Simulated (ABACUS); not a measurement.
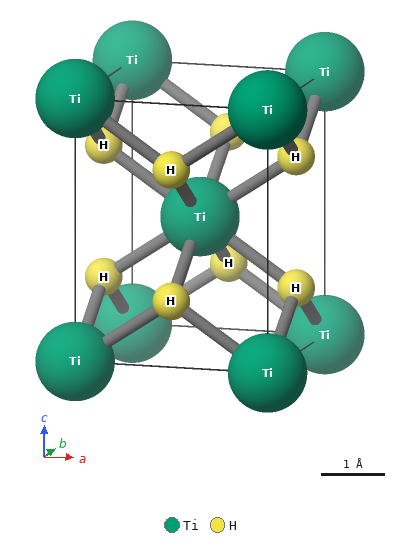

The structure (ball-and-stick view of the cell 2 times as large as that of the calculation, set on its symmetry axes, seen slightly off an axis). Near neighbours in the crystal (not all of them lie inside the picture): Ti has 8 H at 1.93 Å; H has 4 Ti at 1.93 Å.

TiH2: single-point calculation at one volume of an equation of state (part 1 of 2)

The run: single-point calculation at one volume of an equation of state of TiH2 (I4/mmm, 3 atoms in the cell). Method and program: Kohn-Sham DFT of a periodic cell, PBE, PseudoDojo NC SR 0.4.1 PBE standard, no spin polarisation (ABACUS 3.10.1).

The structure derives from an entry of the Crystallography Open Database. It belongs to a series of runs on one base structure; here: volume scaled by 1.02.

Input file
```
INPUT_PARAMETERS
suffix              TiH2
calculation         scf
basis_type          lcao
pseudo_dir          ./
orbital_dir         ./
symmetry            1
dft_functional      pbe
ecutwfc             100
pseudo_rcut         10
nspin               1
nbands              11
ks_solver           genelpa
smearing_method     fd
smearing_sigma      0.00367493
scf_thr             1e-07
scf_nmax            100
mixing_type         broyden
mixing_beta         0.7
cal_force           1
cal_stress          1
out_mul             1
```

File STRU
```
ATOMIC_SPECIES
Ti 47.8670 Ti.upf
H 1.0080 H.upf

NUMERICAL_ORBITAL
Ti_confined-atom_7au_2s1p1d.orb
H_confined-atom_6au_1s.orb

LATTICE_CONSTANT
1.8897261246

LATTICE_VECTORS
-1.6070731558 1.6070731558 2.1476295508
1.6070731558 -1.6070731558 2.1476295508
1.6070731558 1.6070731558 -2.1476295508

ATOMIC_POSITIONS
Direct

Ti
0.0
1
0.0000000000 0.0000000000 0.0000000000 1 1 1

H
0.0
2
0.2500000000 0.7500000000 0.5000000000 1 1 1
0.7500000000 0.2500000000 0.5000000000 1 1 1
```

File KPT
```
K_POINTS
0
Gamma
12 12 12 0 0 0
```

Machine: 4 threads of AMD EPYC (Zen 3), 24 GiB of memory available, shared host.

Launched with:
```bash
OMP_NUM_THREADS=1 mpirun -np 4 abacus > log
```

The program's output
```
ABACUS v3.10.1

               Atomic-orbital Based Ab-initio Computation at UStc

 ------------------------------------------------------------------------------------

 READING GENERAL INFORMATION
                           global_out_dir = OUT.TiH2/
                           global_in_card = INPUT
                               pseudo_dir = ./
                              orbital_dir = ./
                                    DSIZE = 4
                                    GSIZE = 1

 READING UNITCELL INFORMATION
                                    ntype = 2
                  lattice constant (Bohr) = 1.88973
              lattice constant (Angstrom) = 1

 READING ATOM TYPE 1
                               atom label = Ti
                      L=0, number of zeta = 2
                      L=1, number of zeta = 1
                      L=2, number of zeta = 1
             number of atom for this type = 1

 READING ATOM TYPE 2
                               atom label = H
                      L=0, number of zeta = 1
             number of atom for this type = 2

                        TOTAL ATOM NUMBER = 3
DIRECT COORDINATES
    atom                   x                   y                   z     mag                  vx                  vy                  vz
taud_Ti1            0.0000000000        0.0000000000        0.0000000000  0.0000        0.0000000000        0.0000000000        0.0000000000
taud_H1            0.2500000000        0.7500000000        0.5000000000  0.0000        0.0000000000        0.0000000000        0.0000000000
taud_H2            0.7500000000        0.2500000000        0.5000000000  0.0000        0.0000000000        0.0000000000        0.0000000000

                          Volume (Bohr^3) = 149.723
                             Volume (A^3) = 22.1866

 Lattice vectors: (Cartesian coordinate: in unit of a_0)
             -1.60707            +1.60707            +2.14763
             +1.60707            -1.60707            +2.14763
             +1.60707            +1.60707            -2.14763
 Reciprocal vectors: (Cartesian coordinate: in unit of 2 pi/a_0)
                   +0           +0.311125           +0.232815
            +0.311125                  +0           +0.232815
            +0.311125           +0.311125                  +0
 The esolver type has been set to : ksdft_lcao

                PAO radial cut off (Bohr) = 10

 Read in pseudopotential file is Ti.upf
                     pseudopotential type = NC
          exchange-correlation functional = PBE
                 nonlocal core correction = 1
                        valence electrons = 12
                                     lmax = 2
                           number of zeta = 4
                     number of projectors = 6
                           L of projector = 0
                           L of projector = 0
                           L of projector = 1
                           L of projector = 1
                           L of projector = 2
                           L of projector = 2
                PAO radial cut off (Bohr) = 10

 Read in pseudopotential file is H.upf
                     pseudopotential type = NC
          exchange-correlation functional = PBE
                 nonlocal core correction = 0
                        valence electrons = 1
                                     lmax = 1
                           number of zeta = 1
                     number of projectors = 3
                           L of projector = 0
                           L of projector = 0
                           L of projector = 1
     initial pseudo atomic orbital number = 12

 SETUP THE ELECTRONS NUMBER
            electron number of element Ti = 12
      total electron number of element Ti = 12
             electron number of element H = 1
       total electron number of element H = 2
            AUTOSET number of electrons:  = 14
                           occupied bands = 7
                                   NLOCAL = 12
                                   NBANDS = 11
                                   NBANDS = 11
                                   NLOCAL = 12

%%%%%%%%%%%%%%%%%%%%%%%%%%%%%%%%%%%%%%%%%%%%%%%%%%%%%%%%%%%%%%%%%%%%%%%%%%%%%%%%%%%%%%%%%%%%%%%%%%%%%%%%%%
 Warning: the number of valence electrons in pseudopotential > 4 for Ti: [Ar] 3d2 4s2
 Pseudopotentials with additional electrons can yield (more) accurate outcomes, but may be less efficient.
 If you're confident that your chosen pseudopotential is appropriate, you can safely ignore this warning.
%%%%%%%%%%%%%%%%%%%%%%%%%%%%%%%%%%%%%%%%%%%%%%%%%%%%%%%%%%%%%%%%%%%%%%%%%%%%%%%%%%%%%%%%%%%%%%%%%%%%%%%%%%

 SETUP THE PLANE WAVE BASIS
 energy cutoff for charge/potential (unit:Ry) = 400
            fft grid for charge/potential = [ 40, 40, 40 ]
                        fft grid division = [ 5, 5, 5 ]
        big fft grid for charge/potential = [ 8, 8, 8 ]
                                     nbxx = 128
                                     nrxx = 16000

 SETUP PLANE WAVES FOR CHARGE/POTENTIAL
                    number of plane waves = 20233
                         number of sticks = 1103

 PARALLEL PW FOR CHARGE/POTENTIAL
     PROC   COLUMNS(POT)             PW
        1            276           5059
        2            275           5058
        3            276           5058
        4            276           5058
 --------------- sum -------------------
        4           1103          20233
                            number of |g| = 1088
                                  max |g| = 36.1601
                                  min |g| = 0.193597

----------- Double Check Mixing Parameters Begin ------------
mixing_type: broyden
mixing_beta: 0.7
mixing_gg0: 1
mixing_gg0_min: 0.1
mixing_ndim: 8
----------- Double Check Mixing Parameters End ------------

 LATTICE VECTORS: (CARTESIAN COORDINATE: IN UNIT OF A0)
             -1.60707            +1.60707            +2.14763
             +1.60707            -1.60707            +2.14763
             +1.60707            +1.60707            -2.14763
                       right hand lattice = 1
                                   NORM_A = 3.12693
                                   NORM_B = 3.12693
                                   NORM_C = 3.12693
                           ALPHA (DEGREE) = 118.146
                           BETA  (DEGREE) = 118.146
                           GAMMA (DEGREE) = 93.2426

 The lattice vectors have been changed (STRU_SIMPLE.cif)

(for optimal symmetric configuration:)
                             BRAVAIS TYPE = 6
                     BRAVAIS LATTICE NAME = 06. Tetrogonal I (body-centered)
                                    ibrav = 6
                                    IBRAV = 6
                                  BRAVAIS = BODY CENTERED TETROGONAL CELL
                       LATTICE CONSTANT A = 3.21415
                                C/A RATIO = 1.33636
Original cell was already a primitive cell.
                        ROTATION MATRICES = 16
              PURE POINT GROUP OPERATIONS = 16
                   SPACE GROUP OPERATIONS = 16
                              POINT GROUP = D_4h
               POINT GROUP IN SPACE GROUP = D_4h

 SETUP K-POINTS
                                    nspin = 1
                   Input type of k points = Monkhorst-Pack(Gamma)
                                   nkstot = 1728
                       right hand lattice = 1
(for reciprocal lattice: )
                             BRAVAIS TYPE = 6
                     BRAVAIS LATTICE NAME = 06. Tetrogonal I (body-centered)
                                    ibrav = 6
                       right hand lattice = 1
(for k-lattice: )
                             BRAVAIS TYPE = 6
                     BRAVAIS LATTICE NAME = 06. Tetrogonal I (body-centered)
                                    ibrav = 6
                       right hand lattice = 1
                        ROTATION MATRICES = 16
                               nkstot_ibz = 163
K-POINTS REDUCTION ACCORDING TO SYMMETRY
     IBZ    DIRECT_X    DIRECT_Y    DIRECT_Z  WEIGHT  ibz2bz
       1  0.00000000  0.00000000  0.00000000  0.0006       0
       2 -0.08333333  0.00000000  0.08333333  0.0046       1
       3 -0.16666667  0.00000000  0.16666667  0.0046       2
       4 -0.25000000  0.00000000  0.25000000  0.0046       3
       5 -0.33333333  0.00000000  0.33333333  0.0046       4
       6 -0.41666667  0.00000000  0.41666667  0.0046       5
       7  0.50000000  0.00000000  0.50000000  0.0023       6
       8  0.08333333  0.08333333 -0.16666667  0.0046      13
       9 -0.08333333 -0.16666667  0.25000000  0.0093      14
      10 -0.08333333 -0.25000000  0.33333333  0.0093      15
      11 -0.08333333 -0.33333333  0.41666667  0.0093      16
      12  0.41666667  0.08333333  0.50000000  0.0093      17
      13  0.50000000  0.08333333  0.41666667  0.0093      18
      14 -0.08333333  0.41666667 -0.33333333  0.0093      19
      15 -0.08333333  0.33333333 -0.25000000  0.0093      20
      16 -0.08333333  0.25000000 -0.16666667  0.0093      21
      17 -0.16666667  0.08333333  0.08333333  0.0093      22
      18 -0.08333333  0.08333333  0.00000000  0.0023      23
      19 -0.16666667 -0.16666667  0.33333333  0.0046      26
      20 -0.16666667 -0.25000000  0.41666667  0.0093      27
      21  0.33333333  0.16666667  0.50000000  0.0093      28
      22  0.41666667  0.16666667  0.41666667  0.0093      29
      23  0.50000000  0.16666667  0.33333333  0.0093      30
      24 -0.16666667  0.41666667 -0.25000000  0.0093      31
      25 -0.33333333  0.16666667  0.16666667  0.0093      32
      26 -0.16666667  0.25000000 -0.08333333  0.0093      33
      27 -0.16666667  0.16666667  0.00000000  0.0023      34
      28  0.25000000  0.25000000  0.50000000  0.0046      39
      29  0.33333333  0.25000000  0.41666667  0.0093      40
      30  0.41666667  0.25000000  0.33333333  0.0093      41
[... 133 further k points ...]

                               nkstot now = 163
[... K-POINTS DIRECT COORDINATES: 163 rows ...]

           k-point number in this process = 163
       minimum distributed K point number = 163
[... stars of the k points ...]

[... K-POINTS CARTESIAN COORDINATES: 163 rows ...]

[... K-POINTS DIRECT COORDINATES: 163 rows ...]

 SETUP PLANE WAVES FOR WAVE FUNCTIONS
     energy cutoff for wavefunc (unit:Ry) = 100
              fft grid for wave functions = [ 40, 40, 40 ]
                    number of plane waves = 3983
                         number of sticks = 361

 PARALLEL PW FOR WAVE FUNCTIONS
     PROC   COLUMNS(POT)             PW
        1             90            995
        2             90            995
        3             90            995
        4             91            998
 --------------- sum -------------------
        4            361           3983

 SET NONLOCAL PSEUDOPOTENTIAL PROJECTORS
 SET NONLOCAL PSEUDOPOTENTIAL PROJECTORS
 max number of nonlocal projetors among all species is 6

 -------------------------------------------
 SELF-CONSISTENT
 -------------------------------------------

 SETUP SEARCHING RADIUS FOR PROGRAM TO SEARCH ADJACENT ATOMS
                  longest orb rcut (Bohr) = 7
   longest nonlocal projector rcut (Bohr) = 1.7
                     search radius (Bohr) = 17.4
              searching radius is (Bohr)) = 17.4
         searching radius unit is (Bohr)) = 1.89
                         PeriodicBoundary = 1
                        Radius(unit:lat0) = 9.21
                                   glayer = [ 5, 5, 6 ]
                             glayer_minus = [ 4, 4, 5 ]

Find the coordinate range of the input atom(unit:lat0).
                                  min_tau = [ -20.9, -20.9, -27.9 ]
                                  max_tau = [ 22.5, 22.5, 29 ]
                                BoxNumber = [ 9, 9, 11 ]
```

Timing: the PBE equation of state behind this (3 atoms in its input) needed 3.6 s (wall time) on 4 MPI ranks of AMD EPYC 7B13 (Zen 3). The machine was shared with other jobs.
